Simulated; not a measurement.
MoW₂Se₆: single-point calculation

MoW₂Se₆ (Cm, 9 atoms in the cell), computed with DFT PBE, scalar-relativistic, plane waves, PAW, no spin polarisation.

The structure derives from a Materials Project entry. It belongs to a series of runs on one base structure; here: band edges sought over the zone.

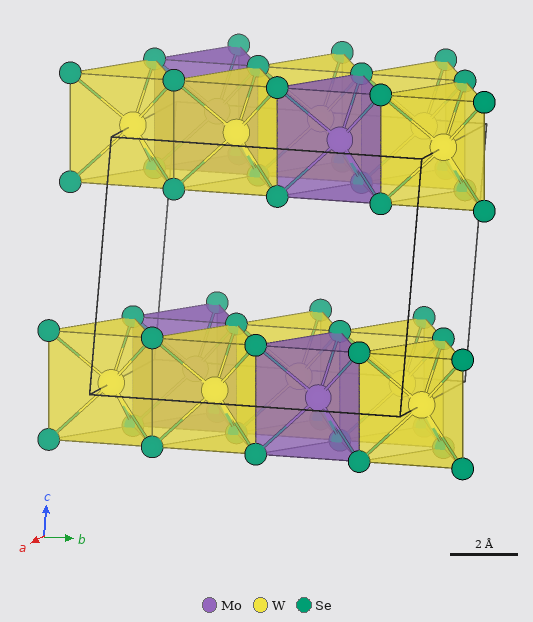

Fig. 1: The structure (polyhedral view of the cell 2 times as large as that of the calculation, set on its symmetry axes, seen slightly off an axis; polyhedra are completed across the faces of the cell).

**Key numbers**

| quantity | value |
| --- | --- |
| outcome | converged |
| space group (tolerance 0.01 Å) | Cm (8) |
| electrons treated | 138 |
| free energy | −58545.5768 eV |
| Fermi energy | 10.352 eV |
| gap on the k-point mesh | 1.44 eV |
| gap on the band path | 1.44 eV |
| pressure | 0.03 GPa |
| largest force (length of the vector) | 0.008 eV/Å |
| hardware | 2 threads of AMD EPYC (Zen 3), 32 GiB of memory available, shared host |
| wall time | 2.6 min (CPU time 5.2 min) |
| peak memory | 0.98 GiB |

**Remarks**

Spin–orbit coupling is left out, which matters for W.

**Input**
```yaml
crystal:
  lattice:
    - [4.9813778074, -2.875999818, 0.0]
    - [0.0, -5.7519996361, 0.0]
    - [1.6604592691, -0.958666606, -7.5689446775]
  atoms:
    - { symbol: Mo, position: [0.3334457408, 0.6666666667, 0.9996627775] }
    - { symbol: W, position: [0.0001124075, 0.3333333333, 0.9996627775] }
    - { symbol: W, position: [0.6667790742, 0.0, 0.9996627775] }
    - { symbol: Se, position: [0.0738753365, 0.6666666667, 0.7783739906] }
    - { symbol: Se, position: [0.7405420031, 0.3333333333, 0.7783739906] }
    - { symbol: Se, position: [0.4072086698, 1.0, 0.7783739906] }
    - { symbol: Se, position: [0.9263459227, 0.6666666667, 0.2209622319] }
    - { symbol: Se, position: [0.5930125894, 0.3333333333, 0.2209622319] }
    - { symbol: Se, position: [0.259679256, 0.0, 0.2209622319] }
basis:
  ecutwfc: 420
kpoints:
  mp_grid: { grid: [6, 6, 4] }
  band_path: { path: [VBM, CBM], npoints: 2 }
hamiltonian:
  xc: pbe
scf:
  occupations: { method: gaussian, width: 0.02 }
output:
  forces: true
  stress: true
  eigenvalues: true
checkpoint:
  read: start.run
  write: ck
  compress: false
  write_wavefunctions: false
  write_every: 100000
```

Launched with:
```bash
dft run input.yaml --threads 2 --pin off --max-ram 5120MiB --backend cpu --events-out ev --progress --plain --runs-dir out
```

**What the program printed**
```
Engine: dft, x86_64-unknown-linux-gnu
Pseudopotentials: kind: paw
Pseudopotential: Mo, paw, valence charge 14, recommended cutoff 420 eV (normal), Mo.paw
Pseudopotential: W, paw, valence charge 14, recommended cutoff 420 eV (normal), W.paw
Pseudopotential: Se, paw, valence charge 16, recommended cutoff 420 eV (normal), Se.paw
Functional definition: PBE
  parameter kappa = 0.804
  parameter beta = 0.06672455060314922
  exchange = pbe_x(kappa = kappa, mu = beta*pi^2/3)
  correlation = pbe_c(beta = beta)
Crystal: 9 atoms, lattice volume = 216.872 Å³
Basis set: ecut = 420 eV, 4235 PW (Γ), exchange–correlation on 80×80×108 points (8 copies of the dense FFT grid, shifted against one another)
Bands: 83, of which v1, the nominal top of the filled ones, is band 69 counted from 1 (68 counted from 0)
Symmetry: 2 space group operations
Space group: Cm (ITA 8), of the structure as read, at distance tolerance 6.0e-5 Å
k-points: 47 of 144 (time reversal used)
Non-local potential: Mo, projectors of the file, l = 0: 3, l = 1: 2, l = 2: 2, l = 3: 1
Non-local potential: W, projectors of the file, l = 0: 3, l = 1: 2, l = 2: 2, l = 3: 1
Non-local potential: Se, projectors of the file, l = 0: 2, l = 1: 2, l = 2: 3, l = 3: 1
PAW form: soft (Blöchl's): semilocal exchange-correlation on the pseudo side does not see the compensation charge
PAW one-centre angular grid: Mo, 590 points (default); XC on 64 Gauss nodes
PAW one-centre angular grid: W, 590 points (default); XC on 64 Gauss nodes
PAW one-centre angular grid: Se, 590 points (default); XC on 64 Gauss nodes
Initial density: read from a saved state, or passed on in memory by an earlier SCF of this step, an earlier step, the calling program or the single point that the run made first
Initial wavefunctions: pseudopotential atomic-orbital guess
Functional: x = pbe(κ = 0.804, μ = 0.2195149727645171), c = pbe(β = 0.06672455060314922)
iter 1 solved again at ethr=4.56e-8 eV; its pass at ethr=3.10e-3 eV (dr2=6.30e-5 eV) is discarded
SCF iter   1: F=—  HF=-58545.576840 eV  |F-HF|=—  |Δ(HF+E_count)|=         —  Δρ=5.09e-7  dr2=1.13e-9  ethr=4.56e-8  ⟨swp⟩=4.1  Hψ=26888  notcnv=0
eigensolver tolerance schedule: the retry pair's looser diagonalisation over-reported the residual by 55624.16 of it (diagonalisation noise at 4.51 of the residual, at the tolerance the schedule requests for it); recorded, not acted on — ethr = c·dr2/N_el stays at c = 1.0e-1
preconditioner: auto → Resta (q_TF=auto, 2.530 Å⁻¹)  ε∞=5.9  [insulator: Δε(μ)=1.438 eV  Ē_g=8.412 eV  σ=0.020 eV  W_gap=1.00  n_scr=56 (ndim 8)  ℏωp=18.5 eV  f_vac=0.205  D(μ)=0.00/eV (n_scr^D=0)  ε∞_Penn≈5.9]
SCF iter   2: F=-58545.576840 eV  HF=-58545.576840 eV  |F-HF|=8.08e-10  |Δ(HF+E_count)|=   5.54e-7  Δρ=3.79e-7  dr2=9.10e-10  ethr=1.00e-12  ⟨swp⟩=7.7  Hψ=16362  notcnv=0
SCF 1 converged in 2 iterations: F = -58545.576840 eV  dr2 = 9.10e-10
  greatest PAW one-centre occupation: 1.000 electrons in one spin orbital (limit 2), on the Se atom at site 6 (counted from 0), in its partial waves of l = 2
NSCF: frozen V_eff on 68 k-points
NSCF: frozen V_eff on 68 k-points
NSCF: frozen V_eff on 68 k-points
NSCF: frozen V_eff on 68 k-points
NSCF: frozen V_eff on 54 k-points
NSCF: frozen V_eff on 31 k-points
NSCF: frozen V_eff on 23 k-points
NSCF: frozen V_eff on 26 k-points
NSCF: frozen V_eff on 18 k-points
NSCF: frozen V_eff on 3 k-points
SCF converged after 2 iterations
Free energy (F): -58545.576840 eV
Harris-Foulkes:  -58545.576840 eV  (|F-HF|=8.08e-10)
Internal energy: -58545.576840 eV  (E = F + TS)
E sigma→0 (E₀):  -58545.576840 eV
Fermi energy:    10.351988 eV
--- Per-component energies (eV) ---
  E_band       = -2881.483025
  E_kinetic    = 2053.195767
  E_local      = -22792.443888  (includes V_loc(G=0)·N_el)
  E_nonlocal   = -3427.652391
  E_hartree    = 10832.497385
  E_xc         = -1343.448683
  E_vxc        = -1296.851902  (∫ρ·V_xc dr)
  E_paw        = -31795.359862  (= ΣΔE_a)
  E_vpaw       = 917.279834  (= ΣTr[D̂ρ^β])
  E_aug_tail   = -0.003593  (compensation charges beyond the density's cutoff)
  E_ewald      = -12072.361575
  E_smearing   = -0.000000  (= −TS)
  E_closure    = -0.000000  (closes the sum)
  Σ components = -58545.576840   (vs F -58545.576840, Δ=0.00e0)
--- Forces (eV/Å), atoms counted from 1 ---
  atom   1  Mo    -0.00012273     0.00007086    -0.00029445
  atom   2  W      0.00002825    -0.00010078     0.00016235
  atom   3  W      0.00010141     0.00002593     0.00016235
  atom   4  Se    -0.00098788     0.00057036    -0.00822119
  atom   5  Se     0.00099324     0.00056851    -0.00761551
  atom   6  Se     0.00000428    -0.00114443    -0.00761551
  atom   7  Se    -0.00087283     0.00050393     0.00777792
  atom   8  Se     0.00092723     0.00061726     0.00782189
  atom   9  Se    -0.00007095    -0.00111163     0.00782189
  max |Σ_I F_I| component: 2.75e-7 eV/Å
--- Stress (GPa, compression-positive) ---
        0.052790      -0.000013      -0.000043
       -0.000013       0.052775       0.000025
       -0.000043       0.000025      -0.028306
  P = ⅓ Tr σ = 0.0258 GPa (0.258 kbar)
--- Band table (eV; the first three rows and the last of 47) ---
  k-point 0: bands = ["-64.3477", "-64.3410", "-51.2320", "-37.8399", "-37.8399", "-37.8394", "-37.8394", "-37.8383", "-37.8381", "-37.8373", "-37.8373", "-37.8372", "-37.8371", "-37.8370", "-37.8370", "-37.8074", "-37.8074", "-37.8072", "-37.8061", "-37.8061", "-37.8060", "-37.8046", "-37.8043", "-37.8042", "-37.8035", "-37.8030", "-37.8029", "-37.7910", "-37.7890", "-37.7890", "-37.7889", "-37.7867", "-37.7867", "-28.6501", "-28.6501", "-28.5979", "-28.5651", "-28.5536", "-28.5536", "-25.3440", "-25.3381", "-25.3381", "-4.8968", "-3.7035", "-2.7684", "-2.7684", "-2.6472", "-2.6471", "3.5983", "4.4483", "4.4486", "4.4923", "4.9040", "5.4530", "5.4566", "6.0158", "6.0193", "6.4431", "6.5446", "7.3676", "7.3677", "7.3748", "7.3761", "8.0342", "8.4239", "8.4239", "9.1113", "9.6298", "9.6327", "11.0711", "11.2290", "12.2630", "12.2924", "12.5534", "12.5579", "12.6541", "12.6589", "12.9766", "12.9879", "14.1485", "14.2795", "14.3238", "15.4064"]
  k-point 1: bands = ["-64.3477", "-64.3410", "-51.2320", "-37.8399", "-37.8399", "-37.8394", "-37.8394", "-37.8383", "-37.8381", "-37.8373", "-37.8373", "-37.8372", "-37.8371", "-37.8370", "-37.8370", "-37.8074", "-37.8074", "-37.8072", "-37.8061", "-37.8061", "-37.8060", "-37.8046", "-37.8043", "-37.8043", "-37.8035", "-37.8030", "-37.8029", "-37.7910", "-37.7890", "-37.7890", "-37.7889", "-37.7867", "-37.7867", "-28.6501", "-28.6501", "-28.5979", "-28.5651", "-28.5536", "-28.5536", "-25.3440", "-25.3381", "-25.3381", "-4.8827", "-3.7284", "-2.7684", "-2.7684", "-2.6471", "-2.6471", "3.7128", "4.4477", "4.4489", "4.4925", "4.9066", "5.4547", "5.4549", "6.0175", "6.0178", "6.4429", "6.5441", "7.3668", "7.3668", "7.3753", "7.3756", "7.5661", "8.4254", "8.4254", "9.3977", "9.6312", "9.6313", "11.0813", "11.2290", "12.2787", "12.2789", "12.5588", "12.5615", "12.6480", "12.6512", "12.9814", "12.9820", "14.2922", "14.2990", "14.5020", "15.4429"]
  k-point 2: bands = ["-64.3477", "-64.3410", "-51.2319", "-37.8399", "-37.8399", "-37.8394", "-37.8394", "-37.8383", "-37.8381", "-37.8373", "-37.8373", "-37.8372", "-37.8371", "-37.8370", "-37.8370", "-37.8074", "-37.8074", "-37.8072", "-37.8061", "-37.8061", "-37.8060", "-37.8046", "-37.8043", "-37.8043", "-37.8035", "-37.8030", "-37.8029", "-37.7910", "-37.7890", "-37.7890", "-37.7889", "-37.7867", "-37.7867", "-28.6501", "-28.6501", "-28.5979", "-28.5651", "-28.5536", "-28.5536", "-25.3440", "-25.3381", "-25.3381", "-4.8680", "-3.7537", "-2.7684", "-2.7684", "-2.6472", "-2.6471", "3.8392", "4.4473", "4.4495", "4.4923", "4.9105", "5.4529", "5.4566", "6.0152", "6.0202", "6.4430", "6.5427", "7.2007", "7.3660", "7.3661", "7.3752", "7.3758", "8.4269", "8.4269", "9.5684", "9.6298", "9.6327", "11.0907", "11.2290", "12.2668", "12.2944", "12.5636", "12.5665", "12.6385", "12.6450", "12.9751", "12.9870", "14.2721", "14.3191", "14.9142", "15.4291"]
  k-point 46: bands = ["-64.3455", "-64.3432", "-51.2320", "-37.8399", "-37.8397", "-37.8396", "-37.8395", "-37.8391", "-37.8391", "-37.8379", "-37.8375", "-37.8369", "-37.8367", "-37.8362", "-37.8359", "-37.8070", "-37.8070", "-37.8069", "-37.8066", "-37.8063", "-37.8061", "-37.8043", "-37.8042", "-37.8040", "-37.8039", "-37.8035", "-37.8028", "-37.7901", "-37.7896", "-37.7893", "-37.7879", "-37.7873", "-37.7870", "-28.6597", "-28.6221", "-28.5869", "-28.5819", "-28.5760", "-28.5432", "-25.3442", "-25.3396", "-25.3379", "-4.0533", "-3.5294", "-3.3226", "-3.1847", "-3.0242", "-2.8697", "3.8488", "4.4730", "4.7718", "4.9176", "5.3725", "5.4628", "5.5197", "5.6845", "6.0753", "6.6674", "6.7674", "7.1988", "7.7110", "7.7386", "8.0240", "8.0782", "8.1363", "8.2289", "8.8140", "8.8794", "8.9154", "11.2733", "11.5962", "11.7438", "11.8214", "12.0268", "12.0687", "12.1341", "12.6288", "13.2280", "13.4668", "13.6968", "13.9139", "15.0122", "16.2474"]
```
